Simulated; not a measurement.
# Charge states of V_S in Li₉S₃N

An S vacancy (V_S) in Li₉S₃N (Pm3̄m), in a supercell of 104 atoms, by LDA, at geometries from PBEsol. Formation energies are given with chemical potentials of the pure elements. For S this is the S-rich limit, where the defect costs the most; other conditions shift all charge states alike. Each straight piece belongs to one charge state, whose charge is the slope; dots mark the transition levels.

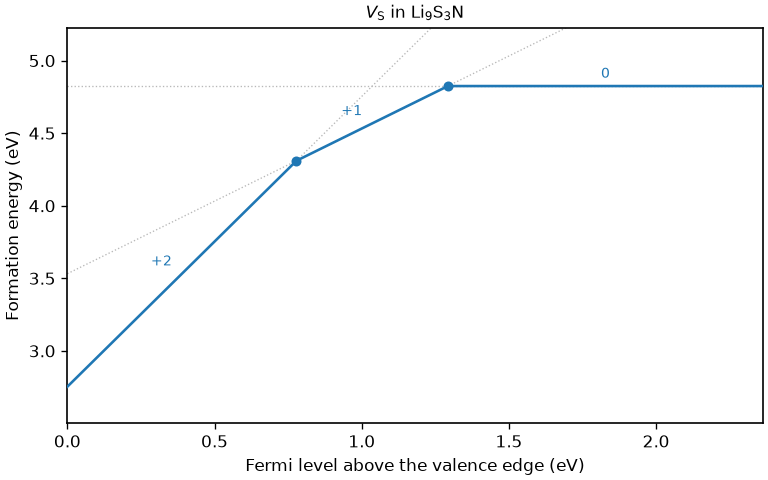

## Exercises

1. Which charge state is the lowest with the Fermi level 1.4 eV above the valence edge, and what does the defect cost there?
2. Where is the level ε(+2/+1)?

## Answers

1. 0, at 4.82 eV.
2. 0.78 eV above the valence edge, which is 1.58 eV below the conduction edge.

Charge states from +2 to −1 were run. In charge state −1 carriers would sit in a band of the host, so it is left out. Charged states carry corrections for the periodic images and the potential's zero, of up to 0.34 eV. The gap of 2.36 eV is that of LDA, which is as a rule too small; with a hybrid functional levels can move by several tenths of an eV too. Whether Li₉S₃N takes this structure at room conditions isn't tested here.

Unless a measurement is named, the values are calculated.

Measured cost of this study's runs, whether or not they are used above, all on 4 threads of Intel Xeon 6975P-C (Granite Rapids), shared host:

| run | level | formula | atoms | charge | k-mesh | cutoff | wall time |
| --- | --- | --- | --- | --- | --- | --- | --- |
| SCF | LDA, spin-polarised | Li72S23N8 | 103 | -1 | 1×1×1 | 420 eV | 41 s |
| SCF | LDA | Li72S23N8 | 103 | 0 | 1×1×1 | 420 eV | 14 s |
| SCF | LDA, spin-polarised | Li72S23N8 | 103 | +1 | 1×1×1 | 420 eV | 37 s |
| SCF | LDA | Li72S23N8 | 103 | +2 | 1×1×1 | 420 eV | 13 s |
| SCF | LDA | Li9S3N | 104 | 0 | 1×1×1 | 420 eV | 9.3 s |
| SCF and bands | LDA | Li9S3N | 13 | 0 | 5×5×5 | 420 eV | 2.6 s |
| place-levels (post-processing) | LDA | Li72S23N8 | 103 | 0 | – | – | 0.26 s |

Each time is that of one step. Some steps read the files of earlier runs, which need not all be listed here.
